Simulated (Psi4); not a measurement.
# C2H4 (ethylene): DSD-PBEP86/def2-TZVP (density fitting for correlation)

Aim: the energy change on altering one bond length of C2H4 (ethylene) at DSD-PBEP86/def2-TZVP (density fitting for correlation), from 2 runs. 

The results are computed with Psi4 1.11.

2 further runs of the same task are left out: 2 set aside as unsound or not needed.

**What is known from experiment.**

Ethylene is a planar molecule of D₂h symmetry, its two CH₂ groups joined by a σ and a π bond, and the spin–spin couplings map this framework. They were measured by ¹³C NMR on gaseous, doubly enriched ¹³C₂H₄ at room temperature and extrapolated to zero density. The one-bond couplings are ¹J(C,C) = 67.92 ± 0.02 Hz and ¹J(C,H) = 156.03 ± 0.02 Hz, and ²J(C,H) is −2.55 Hz [1]. Between protons the coupling is 2.53 Hz within a CH₂ group, 11.81 Hz cis and 19.18 Hz trans across the double bond, each ± 0.02 Hz [1]. The absolute shieldings of the isolated molecule, referenced to external liquid TMS, are 64.367 ± 0.003 ppm for ¹³C and 25.462 ± 0.002 ppm for ¹H [1].

The molecular symmetry divides the vibrations into infrared-active and infrared-inactive sets. Gas-phase fundamentals quoted from earlier work include the active modes ν₇ (CH₂ wag) at 949.3, ν₁₂ (CH₂ scissoring) at 1443.5, ν₁₁ (CH stretch) at 2988.7 and ν₉ (CH stretch) at 3105.5 cm⁻¹, and the inactive ν₈ at 943 and ν₃ (scissoring) at 1342 cm⁻¹ [4]. Anharmonicity is decisive for the CH stretches, whose harmonic wavenumbers lie higher by roughly 150 cm⁻¹.

Condensed surroundings move these bands unevenly. For ethylene held in a type I clathrate hydrate at 6 K, tentative assignments put ν₇ at 949.54, a component of ν₁₂ at 1434.79, ν₁₁ at 2974.33 and ν₉ at 3090.16 cm⁻¹ [4]. The wag is thus almost unmoved, while the CH stretches fall by 14–15 cm⁻¹. Bands tentatively given to ν₈ (937.25), ν₄ (1023.79), ν₆ (1222.66) and ν₃ (1338.13 cm⁻¹) also appear there [4], presumably because the water cage lowers the symmetry. Ethylene formed by adding hydrogen atoms to C₂H₂ ice at 10 K shows ν₇ at 956 and ν₁₂ at 1437 cm⁻¹ in reflection–absorption spectra [3]; the wag is here about 7 cm⁻¹ above its gas value.

Ethylene gas flowing in argon over activated carbon gave bands at 950, 1420, 2970 and 3129 cm⁻¹ [5]. The first agrees with ν₇. The others lie 19–24 cm⁻¹ from the nearest infrared-active gas-phase fundamentals listed here, possibly because they mark maxima of rotational envelopes, and are doubtful as band origins.

The π electrons give rise to the first strong absorption in the vacuum ultraviolet. At 1 mbar, ethylene gas shows a doublet with peaks at 172.8 and 174.1 nm [6], or 7.1–7.2 eV. The peaks stand on a continuum, and added argon shifts them to the red [6]. They fall where the π→3s Rydberg transition is known to begin, overlapping the broad π→π* band, so neither is a vertical π→π* energy.

Although it has no dipole moment, the neutral molecule binds a positron: resonant annihilation in low-pressure gas gives a binding energy of 20 ± 10 meV, the wide error bar reflecting additional uncertainties in the measurement [2].

Sources

[1] "Gas-Phase Studies of NMR Shielding and Indirect Spin–Spin Coupling in 13C-Enriched Ethane and Ethylene" (2024, doi:10.3390/molecules29184460)
[2] "Effect of chlorination on positron binding to hydrocarbons: experiment and theory" (2021, arXiv:2104.05338)
[3] "Formation of complex molecules in translucent clouds: Acetaldehyde, vinyl alcohol, ketene, and ethanol via nonenergetic processing of C2H2 ice" (2020, arXiv:2002.06971)
[4] "Infrared spectroscopy of clathrate hydrates for planetary science: the ethylene case" (2021, arXiv:2104.07107)
[5] "Ethylene Elimination Using Activated Carbons Obtained from Baru (Dipteryx alata vog.) Waste and Impregnated with Copper Oxide" (2024, doi:10.3390/molecules29122717)
[6] "Absorption spectroscopy of xenon and ethylene-noble gas mixtures at high pressure: Towards Bose-Einstein condensation of vacuum ultraviolet photons" (2016, arXiv:1608.00502)

The runs below aren't set against these values.

## 1. The molecule

C2H4 has 6 atoms, charge 0, and is taken as a singlet. SMILES: `C=C`. The shape is that of a PBE0-D4/def2-TZVP optimisation.

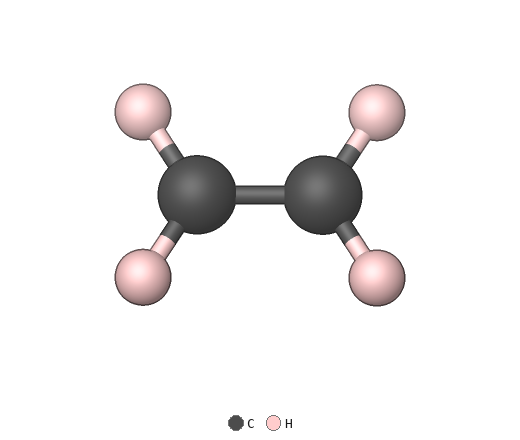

The structure, seen from a chosen angle (carbon dark grey, hydrogen pink).

## 2. A single-point energy at DSD-PBEP86/def2-TZVP (density fitting for correlation)

c2h4.inp reads:

```
memory 2200 mb

molecule mol {
  0 1
  C
  C 1 1.322981
  H 1 1.084723 2 121.67131
  H 1 1.084717 3 116.65682 2 179.99819
  H 2 1.084713 1 121.67086 4 0.0121
  H 2 1.08471 5 116.6576 1 -179.98981
  units angstrom
  symmetry c1
  no_reorient
  no_com
}

set globals {
  basis                def2-TZVP
  reference            rks
  puream               true
  e_convergence        1e-09
  d_convergence        1e-08
  scf_type             pk
  dft_radial_points    99
  dft_spherical_points 590
  num_frozen_docc      2
}

energy("dsd-pbep86")
print_variables()
```

Command:

```sh
$ psi4 -n 1 c2h4.inp c2h4.out
```

c2h4.out:

```text
[...]
  Running in c1 symmetry.
[...]
  Nuclear repulsion =   33.486414072012039
[...]
  Multiplicity = 1
[...]
  Nalpha       = 8
  Nbeta        = 8
[...]
    Number of basis functions: 86
[...]
   @RKS iter   1:   -78.17843704131107   -5.86483e-01   5.13857e-03 ADIIS/DIIS
[...]
   @RKS iter   8:   -78.28205902277411   -1.01039e-11   7.69128e-09 DIIS
[...]
    Orbital Energies [Eh]
    ---------------------
    Doubly Occupied:
       1A    -10.857055     2A    -10.855534     3A     -0.947084
       4A     -0.722793     5A     -0.588298     6A     -0.535817
       7A     -0.456163     8A     -0.350614
[...]
  @RKS Final Energy:   -78.28205902277411
   => Energetics <=
    Nuclear Repulsion Energy =             33.4864140720120389
    One-Electron Energy =                -170.3996113363500911
    Two-Electron Energy =                  62.1388835612526194
    DFT Exchange-Correlation Energy =      -3.5077453196886581
    Empirical Dispersion Energy =           0.0000000000000000
    VV10 Nonlocal Energy =                  0.0000000000000000
    Total Energy =                        -78.2820590227741064
[...]
 Multipole Moments:
 ------------------------------------------------------------------------------------
     Multipole            Electronic (a.u.)      Nuclear  (a.u.)        Total (a.u.)
 ------------------------------------------------------------------------------------
 L = 1.  Multiply by 2.5417464519 to convert [e a0] to [Debye]
 Dipole X            :         -0.0000712            0.0001138            0.0000426
 Dipole Y            :         -0.0000015            0.0000011           -0.0000004
 Dipole Z            :          0.0000171           -0.0000173           -0.0000002
 Magnitude           :                                                    0.0000426
[...]
```

It took 18 s on 1 thread of Intel Xeon at 2.50GHz (Skylake/Cascade Lake), shared host; peak memory 1.1 GiB.

## 3. The distorted shape at the same level

c2h4.py reads:

```python
import psi4

psi4.set_memory('2200 MB')
psi4.set_num_threads(1)
psi4.core.set_output_file('run.log', False)

geom = psi4.geometry("""
0 1
C     -0.051569    -0.871761     0.082677
C      0.123361     0.408119     0.368307
H      0.067851    -1.644561     0.834437
H     -0.321569    -1.200921    -0.915003
H     -0.032090     1.412740    -0.608910
H      0.393381     0.737269     1.365977
symmetry c1
no_reorient
no_com
""")

psi4.set_options({
    'basis': 'def2-TZVP',
    'reference': 'rks',
    'puream': True,
    'e_convergence': 1e-09,
    'd_convergence': 1e-08,
    'scf_type': 'pk',
    'dft_radial_points': 99,
    'dft_spherical_points': 590,
    'num_frozen_docc': 2,
})

e, wfn = psi4.energy('dsd-pbep86', return_wfn=True)
print(f'total energy {e:.8f} hartree = {e * 27.211386:.5f} eV')
```

Command:

```sh
$ python c2h4.py
```

run.log:

```text
[...]
  Running in c1 symmetry.
[...]
  Nuclear repulsion =   32.564535018553954
[...]
  Multiplicity = 1
[...]
  Nalpha       = 8
  Nbeta        = 8
[...]
    Number of basis functions: 86
[...]
   @RKS iter   1:   -78.12683523467908   -6.54543e-01   5.20383e-03 ADIIS/DIIS
[...]
   @RKS iter  10:   -78.23924321167750   -7.74492e-12   5.48190e-09 DIIS
[...]
    Orbital Energies [Eh]
    ---------------------
    Doubly Occupied:
       1A    -10.889415     2A    -10.860604     3A     -0.944358
       4A     -0.707710     5A     -0.575656     6A     -0.526470
       7A     -0.425428     8A     -0.354629
[...]
  @RKS Final Energy:   -78.23924321167750
   => Energetics <=
    Nuclear Repulsion Energy =             32.5645350185539542
    One-Electron Energy =                -168.5477555581238107
    Two-Electron Energy =                  61.2238623358798151
    DFT Exchange-Correlation Energy =      -3.4798850079874644
    Empirical Dispersion Energy =           0.0000000000000000
    VV10 Nonlocal Energy =                  0.0000000000000000
    Total Energy =                        -78.2392432116775041
[...]
 Multipole Moments:
 ------------------------------------------------------------------------------------
     Multipole            Electronic (a.u.)      Nuclear  (a.u.)        Total (a.u.)
 ------------------------------------------------------------------------------------
 L = 1.  Multiply by 2.5417464519 to convert [e a0] to [Debye]
 Dipole X            :         -1.0112020            1.0172868            0.0060848
 Dipole Y            :          6.4830328           -6.5711919           -0.0881591
 Dipole Z            :         -6.3368452            6.3918191            0.0549739
 Magnitude           :                                                    0.1040730
[...]
```

Standard output:

```text
total energy -78.41520720 hartree = -2133.78647 eV
```

It took 20 s on 1 thread of Intel Xeon at 2.50GHz (Skylake/Cascade Lake), shared host; peak memory 1.1 GiB.

## 4. Summary of results

At DSD-PBEP86/def2-TZVP (density fitting for correlation), 2 core orbitals frozen:

| quantity | value |
| --- | --- |
| first shape: total energy | -78.45483 Eh |
| first shape: HOMO energy (SCF part's orbitals) | -9.54 eV |
| first shape: LUMO energy (SCF part's orbitals) | 2.44 eV |
| first shape: HOMO–LUMO gap (SCF part's orbitals) | 11.98 eV |
| distorted shape: total energy | -78.41521 Eh |
| distorted shape: HOMO energy (SCF part's orbitals) | -9.65 eV |
| distorted shape: LUMO energy (SCF part's orbitals) | 2.41 eV |
| distorted shape: HOMO–LUMO gap (SCF part's orbitals) | 12.06 eV |
| energy change with the C2–H5 bond stretched from 1.085 to 1.410 Å | 1.078 eV |

**Reading.** With the C2–H5 bond stretched from 1.085 to 1.410 Å the energy rises by 1.08 eV (25 kcal/mol). The first shape isn't relaxed at this level, so the change isn't measured from a minimum.
